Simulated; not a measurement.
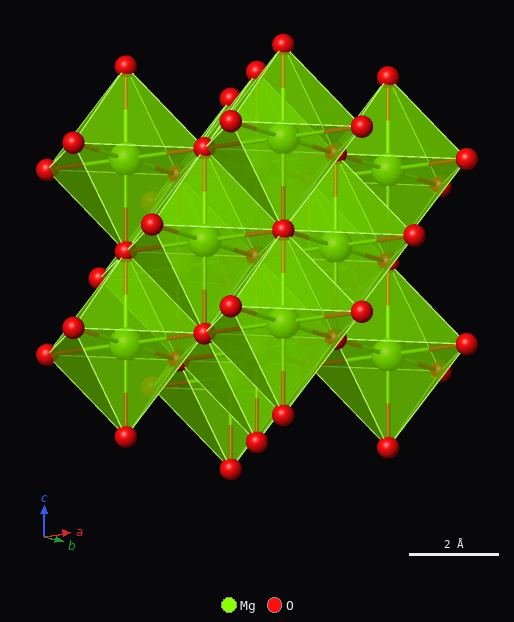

The structure (polyhedral view of the cell 4 times as large as that of the calculation, set on its symmetry axes, seen at an oblique angle; polyhedra are completed across the faces of the cell).

Single-point calculation of MgO

MgO (2 atoms in the cell), computed with DFT, LDA, plane waves, PAW, no spin polarisation.

The structure derives from an entry of the Crystallography Open Database. Some settings of this run were made unusual or wrong on purpose.

**Input file**
```yaml
crystal:
  lattice:
    - [0.0, 2.1285, 2.1285]
    - [2.1285, 0.0, 2.1285]
    - [2.1285, 2.1285, 0.0]
  atoms:
    - { symbol: Mg, position: [0.0, 0.0, 0.0] }
    - { symbol: O, position: [0.5, 0.5, 0.5] }
hamiltonian:
  xc: lda
  pseudopotentials: { kind: paw }
basis:
  ecutwfc: 420
kpoints:
  mp_grid: { grid: [1, 1, 1] }
scf:
  occupations: { method: fermi_dirac, width: 0.05 }
  lower_state_search: "off"
  algorithm: density_mixing
  max_iter: 60
  mixing: {}
output:
  forces: true
  stress: true
```

Machine: 2 threads of Arm Neoverse V1, 24 GiB of memory available, shared host.

Launched with:
```bash
dft run input.yaml --threads 2 --pin off --max-ram 5120MiB --backend cpu --events-out ev --progress --plain --runs-dir out
```

**Log**
```
Engine: dft, aarch64-unknown-linux-gnu
Pseudopotentials: kind: paw
Pseudopotential: Mg, paw, valence charge 10, recommended cutoff 420 eV (normal), Mg.paw
Pseudopotential: O, paw, valence charge 6, recommended cutoff 420 eV (normal), O.paw
Functional definition: SPW92
  exchange = slater_x
  correlation = pw_c
Crystal: 2 atoms, lattice volume = 19.286 Å³
Basis set: ecut = 420 eV, 339 PW (Γ)
Bands: 12, of which v1, the nominal top of the filled ones, is band 8 counted from 1 (7 counted from 0)
Symmetry: 48 space group operations
Space group: Fm-3m (ITA 225), of the structure as read, at distance tolerance 2.7e-5 Å
k-points: 1
Non-local potential: Mg, projectors of the file, l = 0: 3, l = 1: 2, l = 2: 1
Non-local potential: O, projectors of the file, l = 0: 2, l = 1: 2, l = 2: 1
PAW form: soft (Blöchl's): semilocal exchange-correlation on the pseudo side does not see the compensation charge
PAW frozen core: Mg, regenerated for the run's functional, and the local potential with it (the file was generated under x = pbe(κ = 0.804, μ = 0.2195149727645171), c = pbe(β = 0.06672455060314922))
PAW frozen core: O, regenerated for the run's functional, and the local potential with it (the file was generated under x = pbe(κ = 0.804, μ = 0.2195149727645171), c = pbe(β = 0.06672455060314922))
PAW one-centre angular grid: Mg, 110 points (default); XC on 64 Gauss nodes
PAW one-centre angular grid: O, 110 points (default); XC on 64 Gauss nodes
Initial density: superposition of atomic densities (neutral atoms: chi_scale 0, normalization atom), corrected by the library's trained network
Initial wavefunctions: pseudopotential atomic-orbital guess
Functional: x = slater, c = lda
SCF iter   1: F=—  HF=-2450.445854 eV  |F-HF|=—  |Δ(HF+E_count)|=         —  Δρ=1.49e-1  dr2=3.93e0  ethr=1.77e-3  ⟨swp⟩=5.0  Hψ=66  notcnv=0
preconditioner: auto → none  [insulator: Δε(μ)=4.201 eV  Ē_g=16.622 eV  σ=0.050 eV  W_gap=1.00  n_scr=8 (ndim 8)  ℏωp=23.9 eV  f_vac=0.000  D(μ)=0.00/eV (n_scr^D=0)  ε∞_Penn≈3.1]
SCF iter   2: F=—  HF=-2449.122066 eV  |F-HF|=—  |Δ(HF+E_count)|=    1.32e0  Δρ=7.00e-2  dr2=3.95e-1  ethr=1.77e-3  ⟨swp⟩=3.0  Hψ=33  notcnv=0
SCF iter   3: F=—  HF=-2449.031111 eV  |F-HF|=—  |Δ(HF+E_count)|=   9.10e-2  Δρ=1.99e-2  dr2=3.41e-2  ethr=1.77e-3  ⟨swp⟩=2.0  Hψ=19  notcnv=0
SCF iter   4: F=—  HF=-2449.036242 eV  |F-HF|=—  |Δ(HF+E_count)|=   5.13e-3  Δρ=8.80e-4  dr2=1.06e-4  ethr=2.13e-4  ⟨swp⟩=2.0  Hψ=16  notcnv=0
SCF iter   5: F=—  HF=-2449.036220 eV  |F-HF|=—  |Δ(HF+E_count)|=   2.23e-5  Δρ=1.67e-4  dr2=2.70e-6  ethr=6.65e-7  ⟨swp⟩=2.0  Hψ=15  notcnv=0
SCF iter   6: F=—  HF=-2449.036221 eV  |F-HF|=—  |Δ(HF+E_count)|=   1.13e-6  Δρ=2.07e-5  dr2=3.20e-8  ethr=6.25e-10  ⟨swp⟩=4.0  Hψ=38  notcnv=0
SCF iter   7: F=-2449.036221 eV  HF=-2449.036221 eV  |F-HF|=1.36e-9  |Δ(HF+E_count)|=   2.83e-8  Δρ=3.96e-6  dr2=2.02e-9  ethr=2.00e-10  ⟨swp⟩=1.0  Hψ=36  notcnv=0
SCF 1 converged in 7 iterations: F = -2449.036221 eV  dr2 = 2.02e-9
  greatest PAW one-centre occupation: 1.001 electrons in one spin orbital (limit 2), on the Mg atom at site 0 (counted from 0), in its partial waves of l = 1
SCF converged after 7 iterations
Free energy (F): -2449.036221 eV
Harris-Foulkes:  -2449.036221 eV  (|F-HF|=1.36e-9)
Internal energy: -2449.036221 eV  (E = F + TS)
E sigma→0 (E₀):  -2449.036221 eV
Fermi energy:    11.813088 eV
--- Per-component energies (eV) ---
  E_band       = -275.897986
  E_kinetic    = 272.193753
  E_local      = -1642.209451  (includes V_loc(G=0)·N_el)
  E_nonlocal   = 146.940445
  E_hartree    = 573.864702
  E_xc         = -102.222645
  E_vxc        = -132.000812  (∫ρ·V_xc dr)
  E_paw        = -422.097786  (= ΣΔE_a)
  E_vpaw       = -68.554007  (= ΣTr[D̂ρ^β])
  E_aug_tail   = 0.003163  (compensation charges beyond the density's cutoff)
  E_ewald      = -1275.755801
  E_core_change = 0.247401  (= ΣΔE_core)
  E_smearing   = -0.000000  (= −TS)
  E_closure    = -0.000000  (closes the sum)
  Σ components = -2449.036221   (vs F -2449.036221, Δ=0.00e0)
--- Forces (eV/Å), atoms counted from 1 ---
  atom   1  Mg     0.00000000     0.00000000    -0.00000000
  atom   2  O      0.00000000    -0.00000000    -0.00000000
  max |Σ_I F_I| component: 3.27e-25 eV/Å
--- Stress (GPa, compression-positive) ---
       58.561002      -0.000000      -0.000000
       -0.000000      58.561002      -0.000000
       -0.000000      -0.000000      58.561002
  P = ⅓ Tr σ = 58.5610 GPa (585.610 kbar)
```

**What the run reported**

| quantity | value |
| --- | --- |
| outcome | converged |
| space group (tolerance 0.01 Å) | Fm-3m (225) |
| electrons treated | 16 |
| free energy | −2449.0362 eV |
| Fermi energy | 11.813 eV |
| pressure | 58.56 GPa |
| largest force (length of the vector) | under 0.001 eV/Å |
| peak memory | 0.23 GiB |

Some settings of this run were drawn to be unusual or wrong. It converged; results that depend on the unusual settings are not reference values.

The run behind this (2 atoms in its input) needed 0.26 s (wall time) on 2 threads of Arm Neoverse V1. The machine was shared with other jobs. The program was a development build.
